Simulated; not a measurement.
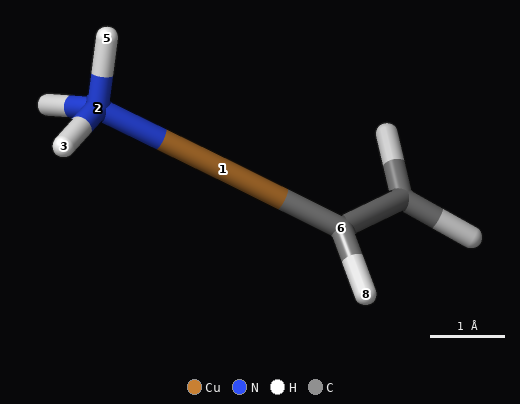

*The structure (stick view, seen at a tilt; atoms are numbered from 1 in the order of the input). Sticks mark near contacts.*

Bond lengths as drawn: Cu–N 1.97 Å, C–C 1.35 Å, C–Cu 1.87 Å, C–H 1.11 Å and H–N 1.03 Å.

Run report: C2H6CuN, single-point calculation

- system: C2H6CuN (Cu(NH3)(vinyl))
- method: RKS PBE0-D4/def2-TZVP

The geometry comes from this level: PBE-D4/def2-SVP.

Input file
```yaml
crystal:
  periodic: [false, false, false]
  atoms:
    - {symbol: Cu, position_ang: [-0.082050, -0.305248, 0.396670]}
    - {symbol: N, position_ang: [-0.086937, -0.316728, 2.370487]}
    - {symbol: H, position_ang: [-0.375384, -1.230163, 2.752910]}
    - {symbol: H, position_ang: [-0.733054, 0.384599, 2.763496]}
    - {symbol: H, position_ang: [0.844190, -0.113012, 2.764546]}
    - {symbol: C, position_ang: [-0.083060, -0.307168, -1.474111]}
    - {symbol: C, position_ang: [0.202937, 0.738736, -2.284162]}
    - {symbol: H, position_ang: [-0.342476, -1.250410, -2.003994]}
    - {symbol: H, position_ang: [0.475784, 1.737336, -1.895608]}
    - {symbol: H, position_ang: [0.180040, 0.662059, -3.390224]}
basis:
  gaussian: {orbitals: def2-TZVP, initial_orbitals: start.molden}
hamiltonian: {xc: pbe0, dispersion: d4}
scf: {omitted_lower_state_checks: [starts]}
output: {orbitals: {seedname: orbitals}}
```

Run on 4 threads of Arm Neoverse V1, 23 GiB of memory available, shared host.

Launched with:
```bash
dft run in.yaml --threads 4 --pin off --events-out ev --progress --plain --max-ram 3916MiB
```

What the program printed
```
Functional definition: PBE0
  name "PBE0"
  cite "Adamo & Barone, J. Chem. Phys. 110, 6158 (1999) doi:10.1063/1.478522"
  cite "Perdew, Burke & Ernzerhof, Phys. Rev. Lett. 77, 3865 (1996) doi:10.1103/PhysRevLett.77.3865"
  parent pbe
  parameter a = 0.25
  parameter kappa = 0.804
  parameter beta = 0.06672455060314922
  exchange = (1 - a)*pbe_x(kappa = kappa, mu = beta*pi^2/3) + a*exact_x
  correlation = pbe_c(beta = beta)
these checks for a lower state are left out or cut short: starts
1321 factors; their error is unknown
mean field evaluation 1: about -48290.2674 eV, gradient 1.2e2 eV
mean field evaluation 2: about -48292.7799 eV, gradient 3.8e0 eV
mean field evaluation 4: about -48292.8799 eV, gradient 5.1e-1 eV
mean field evaluation 8: about -48292.8803 eV, gradient 2.1e-5 eV
mean field -48292.88026670 eV, -1774.7306157112 hartree, gradient 2.1e-5 eV, S^2 0.000000; 0 other end points of the search recorded, 0 dependent functions left out
reference -48292.88030812 eV, -1774.7306172336 hartree; 27, 27 occupied and 147, 147 virtual orbitals, 1321 factors
Total energy: -48293.01318206 eV, -1774.7355002606 hartree
Checks for a lower state left out: starts
```

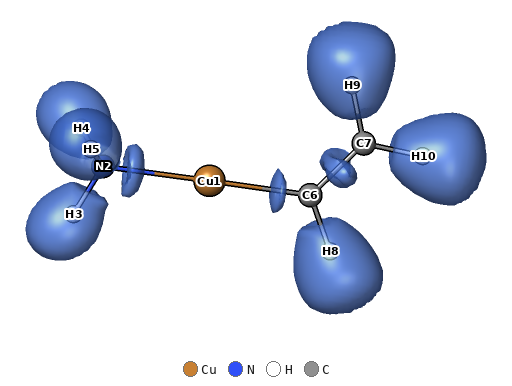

*Isosurface of the electron localisation function at 0.85 (blue), seen at a tilt. Only the valence region is drawn (cores and ρ < 0.01 e/Å³ removed).*

Profiles from the grid: C–C (1.35 Å): the ELF peaks at about 0.95 between the atoms; a double or triple bond. C–Cu (1.87 Å): the ELF peaks at about 0.90 in the valence shell of C, 0.6 Å from its nucleus, and is about 0.40 at the midpoint.

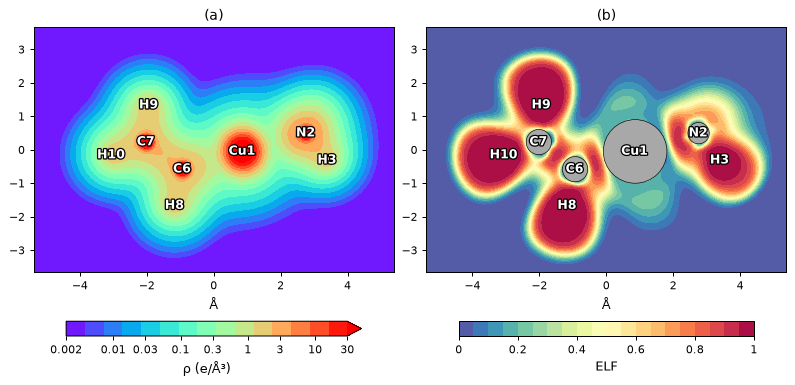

*(a) electron density; (b) ELF on the plane of atoms H9, C7 and H10. Grey discs, where drawn, cover atomic cores.*

The section cuts through Cu, N, H and C sites. C–C (1.35 Å): ρ is about 2.3 e/Å³ halfway; the ELF peaks at about 0.95 between the atoms (a multiple bond by its length, whose ELF region spreads away from the axis). C–Cu (1.87 Å): ρ is about 0.88 e/Å³ halfway; the ELF peaks at about 0.90 in the valence shell of C, 0.6 Å from its nucleus, and is about 0.40 at the midpoint. N–H (1.03 Å): ρ at the midpoint is about 2.8 e/Å³, with its minimum of 2.1 e/Å³ about 0.8 Å from N; the ELF climbs to about 1 towards the hydrogen, as it does in any bond to H; a covalent bond by its length.

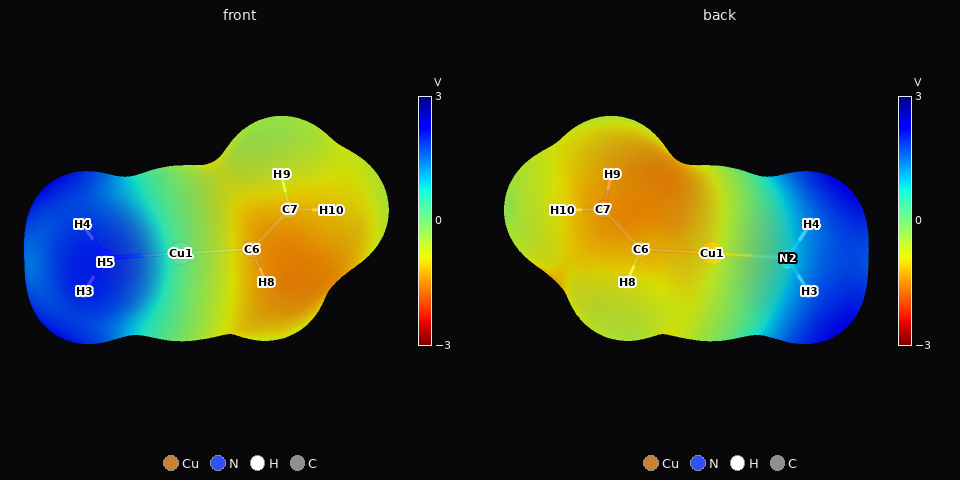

*The electrostatic potential painted on the density surface at 0.001 e/bohr³, seen at a tilt and from behind; the colour scale runs from red (negative) to blue (positive).*

A positive charge is drawn to the negative regions and a negative charge to the positive ones.

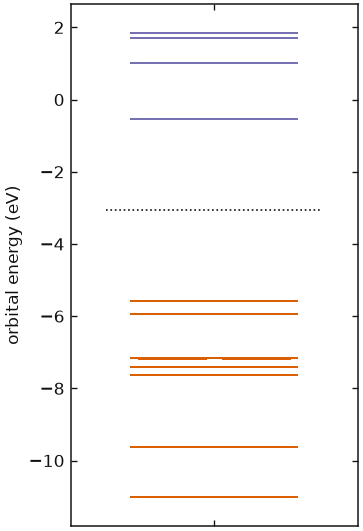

*Orbital energies near the frontier; the dotted line parts filled from empty levels, and levels within 0.02 eV of each other stand side by side.*

Highest filled −5.59 eV, lowest empty −0.54 eV, 5.05 eV apart.

Key numbers

```tsv
quantity	value
outcome	converged
total energy	−48293.0132 eV
mean-field energy	−48292.8803 eV
dispersion energy	−0.1329 eV
SCF solution under orbital rotations	stable
HOMO	−5.59 eV
LUMO	−0.54 eV
wall time	2.3 s (CPU time 8.6 s)
peak memory	0.39 GiB
```
